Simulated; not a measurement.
## Single-point calculation of Si4Cl

System: Si4Cl (slab, 20 atoms in the cell).
Method: DFT PBE+D3(BJ), scalar-relativistic, plane waves, PAW, no spin polarisation.

The structure derives from an entry of the Crystallography Open Database. It belongs to a series of runs on one base structure; here: the slab at its places in the relaxed adsorbed structure. Figures and captions count atoms from 1; the log counts them from 0 in places.

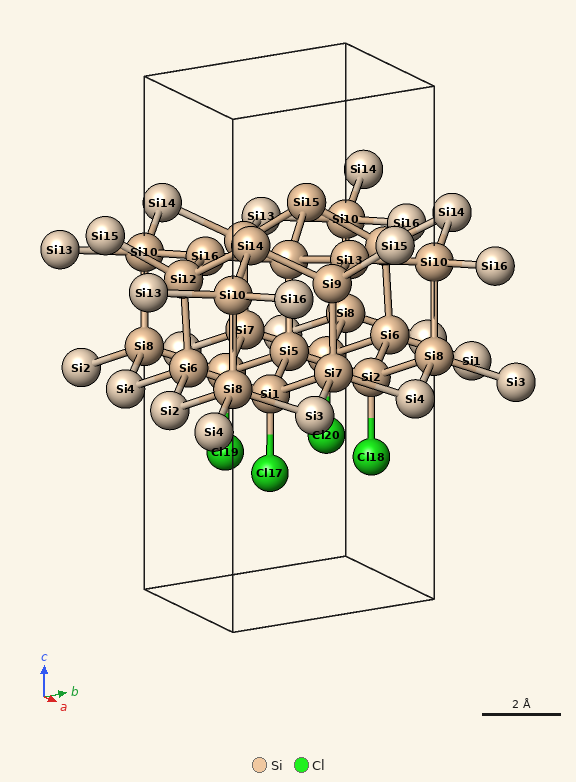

Figure 1. The input geometry (ball-and-stick view of the cell of the calculation, with the vacuum cut short, seen slightly off an axis; neighbours outside the cell are drawn fainter; atoms are numbered from 1 in the order of the input). Near neighbours in the crystal (not all of them lie inside the picture): Si has 1 Cl at 2.07 to 2.08 Å and 3 Si at 2.35 Å; Si has 4 Si at 2.33 to 2.43 Å; Si has 3 Si at 2.33 to 2.40 Å; Cl has 1 Si at 2.07 to 2.08 Å.

## Input file
```yaml
crystal:
  lattice:
    - [7.6671877233, 0.0, 0.0]
    - [-3.8335938617, 6.639979344, 0.0]
    - [0.0, 0.0, 26.7788453509]
  atoms:
    - { symbol: Si, position: [0.6666666667, 0.3333333333, 0.3762111423] }
    - { symbol: Si, position: [0.6666666667, 0.8333333333, 0.3762111423] }
    - { symbol: Si, position: [0.1666666667, 0.3333333333, 0.3762111423] }
    - { symbol: Si, position: [0.1666666667, 0.8333333333, 0.3762111423] }
    - { symbol: Si, position: [0.5, 0.5, 0.4054330547] }
    - { symbol: Si, position: [0.5, 0.0, 0.4054330547] }
    - { symbol: Si, position: [0.0, 0.5, 0.4054330547] }
    - { symbol: Si, position: [0.0, 0.0, 0.4054330547] }
    - { symbol: Si, position: [0.0083885945, 0.4898552124, 0.4930950879] }
    - { symbol: Si, position: [-0.0201630724, 0.0092659866, 0.4960498533] }
    - { symbol: Si, position: [0.4764234711, 0.5088783386, 0.4936694823] }
    - { symbol: Si, position: [0.4979778468, -0.0241982329, 0.4927399272] }
    - { symbol: Si, position: [0.8262616573, 0.6573390373, 0.5035864916] }
    - { symbol: Si, position: [0.8147894708, 0.1703731587, 0.5323948048] }
    - { symbol: Si, position: [0.3205636332, 0.6649843248, 0.5377273646] }
    - { symbol: Si, position: [0.330582175, 0.1575854298, 0.5021500263] }
    - { symbol: Cl, position: [0.6621042318, 0.3327363335, 0.2987741793] }
    - { symbol: Cl, position: [0.6681977458, 0.8343019165, 0.2988199117] }
    - { symbol: Cl, position: [0.1644465177, 0.3294023021, 0.2988676979] }
    - { symbol: Cl, position: [0.1608834082, 0.8338874009, 0.2987389107] }
basis:
  ecutwfc: 420
kpoints:
  mp_grid: { grid: [3, 3, 1] }
hamiltonian:
  xc: pbe
  dispersion: d3bj
scf:
  occupations: { method: gaussian, width: 0.05 }
output:
  forces: true
  eigenvalues: true
  write_density: true
  volumetric_format: npy
efield:
  axis: 3
  dipole_correction: true
  ramp_width: 0.04
```

Machine: 4 threads of Intel Xeon @ 2.50GHz (Skylake/Cascade Lake), 32 GiB of memory available, shared host.

Launch command:
```bash
dft run input.yaml --threads 4 --pin off --max-ram 10240MiB --backend cpu --events-out ev --progress --plain --runs-dir out
```

## Log
```
Engine: dft, x86_64-unknown-linux-gnu
Pseudopotentials: kind: paw
Pseudopotential: Si, paw, valence charge 4, recommended cutoff 420 eV (normal), Si.paw
Pseudopotential: Cl, paw, valence charge 7, recommended cutoff 420 eV (normal), Cl.paw
Functional definition: PBE
  parameter kappa = 0.804
  parameter beta = 0.06672455060314922
  exchange = pbe_x(kappa = kappa, mu = beta*pi^2/3)
  correlation = pbe_c(beta = beta)
Crystal: 20 atoms, lattice volume = 1363.310 Å³
Basis set: ecut = 420 eV, 26615 PW (Γ), exchange–correlation on 108×108×360 points (8 copies of the dense FFT grid, shifted against one another)
Bands: 66, of which v1, the nominal top of the filled ones, is band 46 counted from 1 (45 counted from 0)
Symmetry: 1 space group operations
Space group: P1 (ITA 1), of the structure as read, at distance tolerance 1.1e-4 Å
k-points: 5 of 9 (time reversal used)
Non-local potential: Si, projectors of the file, l = 0: 2, l = 1: 2, l = 2: 2
Non-local potential: Cl, projectors of the file, l = 0: 2, l = 1: 2, l = 2: 2
PAW form: soft (Blöchl's): semilocal exchange-correlation on the pseudo side does not see the compensation charge
PAW one-centre angular grid: Si, 110 points (default); XC on 64 Gauss nodes
PAW one-centre angular grid: Cl, 110 points (default); XC on 64 Gauss nodes
Initial density: superposition of atomic densities (neutral atoms: chi_scale 0, normalization atom), corrected by the library's trained network
Initial wavefunctions: pseudopotential atomic-orbital guess
Functional: x = pbe(κ = 0.804, μ = 0.2195149727645171), c = pbe(β = 0.06672455060314922)
SCF iter   1: F=—  HF=-14496.106508 eV  |F-HF|=—  |Δ(HF+E_count)|=         —  Δρ=3.53e-3  dr2=7.44e-1  ethr=1.77e-3  p=0.133 e·Å  D=1.77e-2 V/Å  ΔV_dip=-0.47 eV  dr2_dipole=2.10e-4  V_vac-E_F(+/−)=5.06/5.54 eV  ⟨swp⟩=8.0  Hψ=1805  notcnv=0  defer=22
efield: sawtooth ramp at fractional position 0.8982 (placed from the atoms, in the widest stretch of the axis that holds none; the zero of the levels goes with the place), width 0.0400; the density the first Hamiltonian is built on has a dipole p = 0.133 e·Å; the dipole correction subtracts the counter field D = 1.77e-2 V/Å, which shifts the + side's vacuum level by -0.47 eV against the − side's; the planar-averaged density in the ramp window peaks in size at 9.0e-7 e/Å³
preconditioner: auto → LDOS  [insulator: Δε(μ)=0.091 eV  Ē_g=8.479 eV  σ=0.050 eV  W_gap=0.80  n_scr=122 (ndim 8)  ℏωp=9.6 eV  f_vac=0.631  D(μ)=2.71/eV (n_scr^D=4)  ε∞_Penn≈2.3  β→1.0]
SCF iter   2: F=—  HF=-14495.975617 eV  |F-HF|=—  |Δ(HF+E_count)|=   1.31e-1  Δρ=1.36e-3  dr2=1.01e-1  ethr=8.08e-4  p=0.205 e·Å  D=2.72e-2 V/Å  ΔV_dip=-0.73 eV  dr2_dipole=9.53e-3  V_vac-E_F(+/−)=5.06/5.79 eV  ⟨swp⟩=3.2  Hψ=530  notcnv=0  defer=73
SCF iter   3: F=—  HF=-14495.965059 eV  |F-HF|=—  |Δ(HF+E_count)|=   1.06e-2  Δρ=8.21e-4  dr2=3.87e-2  ethr=1.09e-4  p=0.151 e·Å  D=2.00e-2 V/Å  ΔV_dip=-0.54 eV  dr2_dipole=2.37e-7  V_vac-E_F(+/−)=5.04/5.57 eV  ⟨swp⟩=3.0  Hψ=491  notcnv=0  defer=73
SCF iter   4: F=—  HF=-14495.959440 eV  |F-HF|=—  |Δ(HF+E_count)|=   5.62e-3  Δρ=3.11e-4  dr2=5.39e-3  ethr=4.20e-5  p=0.166 e·Å  D=2.20e-2 V/Å  ΔV_dip=-0.59 eV  dr2_dipole=7.33e-5  V_vac-E_F(+/−)=5.03/5.62 eV  ⟨swp⟩=2.8  Hψ=519  notcnv=0  defer=73
SCF iter   5: F=—  HF=-14495.958914 eV  |F-HF|=—  |Δ(HF+E_count)|=   5.26e-4  Δρ=1.64e-4  dr2=1.61e-3  ethr=5.86e-6  p=0.166 e·Å  D=2.21e-2 V/Å  ΔV_dip=-0.59 eV  dr2_dipole=4.76e-5  V_vac-E_F(+/−)=5.03/5.62 eV  ⟨swp⟩=2.8  Hψ=436  notcnv=0  defer=73
SCF iter   6: F=—  HF=-14495.958702 eV  |F-HF|=—  |Δ(HF+E_count)|=   2.12e-4  Δρ=5.99e-5  dr2=2.43e-4  ethr=1.75e-6  p=0.170 e·Å  D=2.25e-2 V/Å  ΔV_dip=-0.60 eV  dr2_dipole=2.79e-5  V_vac-E_F(+/−)=5.02/5.63 eV  ⟨swp⟩=2.0  Hψ=423  notcnv=0  defer=73
SCF iter   7: F=—  HF=-14495.958671 eV  |F-HF|=—  |Δ(HF+E_count)|=   3.12e-5  Δρ=2.55e-5  dr2=2.44e-5  ethr=2.65e-7  p=0.169 e·Å  D=2.25e-2 V/Å  ΔV_dip=-0.60 eV  dr2_dipole=8.62e-7  V_vac-E_F(+/−)=5.02/5.62 eV  ⟨swp⟩=2.2  Hψ=420  notcnv=0  defer=73
SCF iter   8: F=—  HF=-14495.958408 eV  |F-HF|=—  |Δ(HF+E_count)|=   2.63e-4  Δρ=8.40e-6  dr2=2.56e-6  ethr=2.65e-8  p=0.169 e·Å  D=2.25e-2 V/Å  ΔV_dip=-0.60 eV  dr2_dipole=1.64e-7  V_vac-E_F(+/−)=5.02/5.62 eV  ⟨swp⟩=2.0  Hψ=527  notcnv=0  defer=73
SCF iter   9: F=—  HF=-14495.958410 eV  |F-HF|=—  |Δ(HF+E_count)|=   1.18e-6  Δρ=3.20e-6  dr2=2.98e-7  ethr=2.78e-9  p=0.169 e·Å  D=2.25e-2 V/Å  ΔV_dip=-0.60 eV  dr2_dipole=2.08e-9  V_vac-E_F(+/−)=5.02/5.62 eV  ⟨swp⟩=2.0  Hψ=436  notcnv=0  defer=73
SCF iter  10: F=-14495.958410 eV  HF=-14495.958410 eV  |F-HF|=1.07e-7  |Δ(HF+E_count)|=   3.43e-7  Δρ=1.23e-6  dr2=4.30e-8  ethr=1.09e-10  p=0.169 e·Å  D=2.25e-2 V/Å  ΔV_dip=-0.60 eV  dr2_dipole=6.81e-10  V_vac-E_F(+/−)=5.02/5.62 eV  ⟨swp⟩=17.2  Hψ=2322  notcnv=0
SCF 1 converged in 10 iterations: F = -14495.958410 eV  dr2 = 4.30e-8
  greatest PAW one-centre occupation: 0.911 electrons in one spin orbital (limit 2), on the Cl atom at site 18 (counted from 0), in its partial waves of l = 0
```

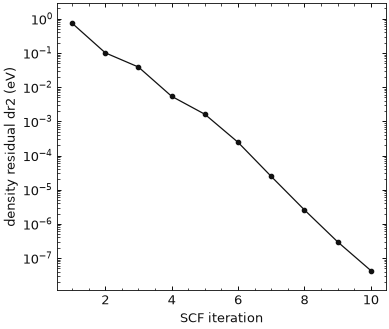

Figure 2. Convergence of the self-consistent field: density residual dr2 against the SCF iteration. The residual falls at every step.

```
SCF converged after 10 iterations
Free energy (F): -14495.958410 eV
Harris-Foulkes:  -14495.958410 eV  (|F-HF|=1.07e-7)
Internal energy: -14495.949777 eV  (E = F + TS)
E sigma→0 (E₀):  -14495.954093 eV
Entropy (-TS):   -0.008633 eV (-0.432 meV/atom)
Fermi energy:    -2.006006 eV
Dipole field:    D = 0.022476 V/Å  (p = 0.169339 e·Å, saw-weighted, corrected)
Work function:   Φ+ = 5.0205 eV   Φ− = 5.6224 eV
Levels:          The Fermi level and band energies are counted from a zero that moves with the ramp; work functions are not
--- Per-component energies (eV) ---
  E_band       = -691.960955
  E_kinetic    = 1282.232345
  E_local      = -34211.368360  (includes V_loc(G=0)·N_el)
  E_nonlocal   = 529.220788
  E_hartree    = 16479.856000
  E_xc         = -1306.028618
  E_vxc        = -1227.984736  (∫ρ·V_xc dr)
  E_paw        = -10839.153577  (= ΣΔE_a)
  E_vpaw       = -24.617362  (= ΣTr[D̂ρ^β])
  E_aug_tail   = 0.000464  (compensation charges beyond the density's cutoff)
  E_efield     = 0.001903  (sawtooth field / dipole correction)
  E_vefield    = 0.845900  (∫n·V_field dr)
  E_ewald      = 13573.989503
  E_disp       = -4.700225  (pairwise vdW)
  E_smearing   = -0.008633  (= −TS)
  E_closure    = -0.000000  (closes the sum)
  Σ components = -14495.958410   (vs F -14495.958410, Δ=0.00e0)
--- Forces (eV/Å), atoms counted from 1 ---
  atom   1  Si     0.06763427    -0.03526758     0.05751555
  atom   2  Si    -0.11072290     0.04161990    -0.05380389
  atom   3  Si    -0.08989546     0.05393290    -0.03091763
  atom   4  Si     0.07822900    -0.04634760    -0.02209998
  atom   5  Si     0.12034392    -0.02044245    -0.05910222
  atom   6  Si    -0.09988710    -0.02527034    -0.09249125
  atom   7  Si    -0.06969141     0.06995087    -0.03279632
  atom   8  Si     0.17003608    -0.06983271     0.34631372
  atom   9  Si    -0.06105575    -0.05114903     0.23789714
  atom  10  Si    -0.08001657    -0.00377307     0.05543798
  atom  11  Si     0.03896910    -0.04081439     0.38345932
  atom  12  Si    -0.03742591     0.04501243     0.25948959
  atom  13  Si     0.01534044     0.11402397    -0.48842322
  atom  14  Si     0.22110133    -0.02135447     0.01723384
  atom  15  Si    -0.00745372     0.00579919    -0.14747635
  atom  16  Si    -0.16511239    -0.01348281    -0.38244774
  atom  17  Cl    -0.00104719     0.00138338    -0.01904959
  atom  18  Cl    -0.00092073    -0.01342429     0.02534086
  atom  19  Cl     0.00052949     0.01661889     0.01082841
  atom  20  Cl     0.01104428    -0.00718327    -0.06492780
  max |Σ_I F_I| component: 1.96e-5 eV/Å
--- Band table (eV; the first three rows and the last of 5) ---
  k-point 0: bands = ["-17.8728", "-17.6746", "-17.6031", "-17.5425", "-13.4521", "-12.0741", "-11.3259", "-11.2819", "-11.2451", "-10.4795", "-10.2926", "-10.1575", "-9.1207", "-9.1014", "-9.0606", "-8.7379", "-8.7038", "-8.5085", "-8.0344", "-6.6336", "-6.5837", "-6.5294", "-5.9820", "-5.9450", "-5.9085", "-5.7832", "-5.2991", "-5.2765", "-5.2405", "-4.6779", "-4.6684", "-4.5537", "-4.3541", "-4.2577", "-4.2195", "-4.1895", "-3.9465", "-3.2526", "-3.2351", "-3.1683", "-2.8275", "-2.7227", "-2.6661", "-2.4120", "-2.3422", "-2.1054", "-2.0143", "-1.8704", "-1.1790", "-0.8922", "-0.7799", "-0.3321", "0.0173", "0.0363", "0.1225", "0.6086", "0.8083", "0.9022", "0.9367", "1.2641", "1.3206", "1.4538", "1.4839", "1.5261", "1.7855", "1.9588"]
  k-point 1: bands = ["-17.8179", "-17.7134", "-17.6052", "-17.5614", "-13.1414", "-12.2536", "-11.7769", "-11.4227", "-11.3967", "-10.8994", "-10.2172", "-10.1912", "-9.0931", "-9.0850", "-8.4167", "-8.1896", "-8.1117", "-7.9396", "-7.2719", "-6.5653", "-6.5411", "-6.4072", "-6.0593", "-6.0222", "-5.8996", "-5.6219", "-5.6029", "-5.4519", "-5.3103", "-5.1294", "-5.0195", "-4.9897", "-4.8217", "-4.5425", "-4.4284", "-4.2807", "-4.2054", "-4.1310", "-4.0945", "-3.8585", "-3.6550", "-3.2721", "-2.9903", "-2.4515", "-2.3907", "-2.1394", "-1.7774", "-1.5163", "-0.6151", "-0.0082", "0.0868", "0.3967", "0.4978", "0.6864", "0.9458", "1.0188", "1.1228", "1.3435", "1.4382", "1.5689", "1.9012", "1.9524", "2.0651", "2.1730", "2.4426", "2.6364"]
  k-point 2: bands = ["-17.8177", "-17.7143", "-17.6037", "-17.5622", "-13.1406", "-12.2457", "-11.7771", "-11.4476", "-11.3942", "-10.8995", "-10.2098", "-10.1959", "-9.0710", "-9.0508", "-8.4363", "-8.1997", "-8.1245", "-7.9411", "-7.2645", "-6.5591", "-6.5399", "-6.4223", "-6.0581", "-6.0278", "-5.9025", "-5.6259", "-5.6065", "-5.4469", "-5.3181", "-5.1316", "-5.0147", "-4.9927", "-4.8244", "-4.5348", "-4.4271", "-4.2713", "-4.2149", "-4.1487", "-4.1073", "-3.8554", "-3.6562", "-3.2539", "-2.9888", "-2.4508", "-2.3801", "-2.1160", "-1.7625", "-1.5044", "-0.6248", "0.0127", "0.1071", "0.3944", "0.4976", "0.6931", "0.9256", "1.0067", "1.1104", "1.3069", "1.3957", "1.5479", "1.8918", "1.9630", "2.0804", "2.1381", "2.4450", "2.6635"]
  k-point 4: bands = ["-17.8248", "-17.6752", "-17.6523", "-17.5457", "-13.1553", "-12.2094", "-11.7519", "-11.4869", "-11.3949", "-10.8931", "-10.2975", "-10.1335", "-9.1420", "-8.9860", "-8.4634", "-8.1602", "-8.0327", "-7.9915", "-7.3063", "-6.5927", "-6.5099", "-6.4281", "-6.0872", "-5.9914", "-5.8809", "-5.6535", "-5.5804", "-5.4608", "-5.3289", "-5.1545", "-5.1380", "-4.8100", "-4.7760", "-4.7300", "-4.2990", "-4.2884", "-4.2215", "-4.1782", "-4.0313", "-3.9081", "-3.6354", "-3.2201", "-2.9703", "-2.4305", "-2.3757", "-2.1132", "-1.8153", "-1.4655", "-0.5217", "-0.1327", "0.2440", "0.3117", "0.5574", "0.6861", "0.7842", "0.8983", "1.2217", "1.2467", "1.5039", "1.6922", "1.8584", "1.9194", "2.0059", "2.1057", "2.4319", "2.5477"]
```

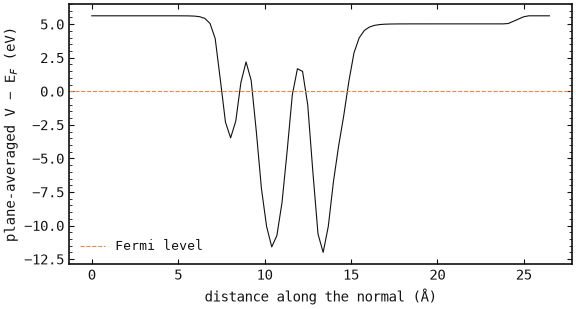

Figure 3. Plane average of the electrostatic potential energy of an electron across the cell, from the Fermi level. The vacuum level lies 5.02 eV above the Fermi level on the upper side and 5.62 eV on the lower.

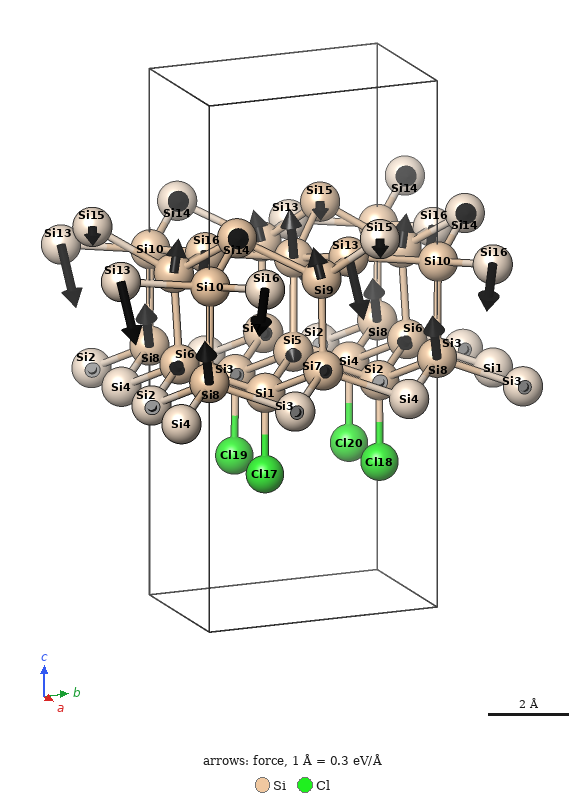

Figure 4. Forces on the atoms as black arrows (ball-and-stick view of the cell of the calculation, with the vacuum cut short, seen slightly off an axis; neighbours outside the cell are drawn fainter; atoms are numbered from 1 in the order of the input); the smallest are left out. The largest act on Si13 (0.50 eV/Å); Si16 (0.42 eV/Å); Si8, Si11 (0.39 eV/Å); Si12 (0.27 eV/Å), among others. The geometry is not a stationary point of this energy.

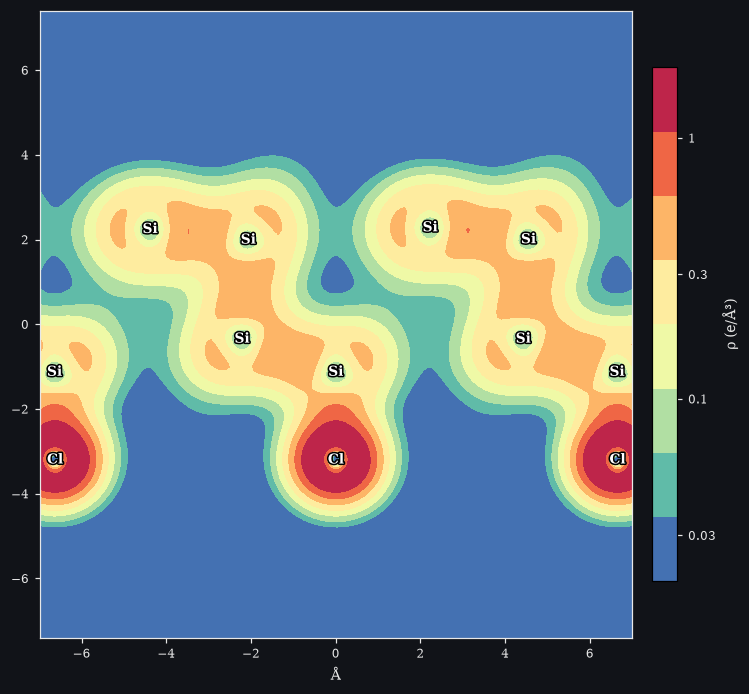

Figure 5. Valence charge density (pseudo) on the (110) plane of the calculation cell, a cut from vacuum to vacuum. Si–Cl (2.07 Å): the density is about 0.87 e/Å³ at the midpoint. Si–Si (2.33 Å): ρ is about 0.57 e/Å³ halfway, a local maximum along the line. Si–Si (2.35 Å): the density is about 0.59 e/Å³ at the midpoint, a local maximum along the line. The density dies away to nearly zero in the vacuum. Core electrons are frozen (PAW), so the fields are smoothed inside the atomic spheres.

## Results in brief

```tsv
quantity	value
outcome	converged
electrons treated	92
free energy	−14495.9584 eV
work function, top face	5.02 eV
work function, bottom face	5.62 eV
Fermi energy	−2.006 eV
gap on the k-point mesh	none (metallic)
work function (upper face)	5.02 eV
largest force (length of the vector)	0.502 eV/Å
wall time	12 s (CPU time 47 s)
peak memory	2.1 GiB
```
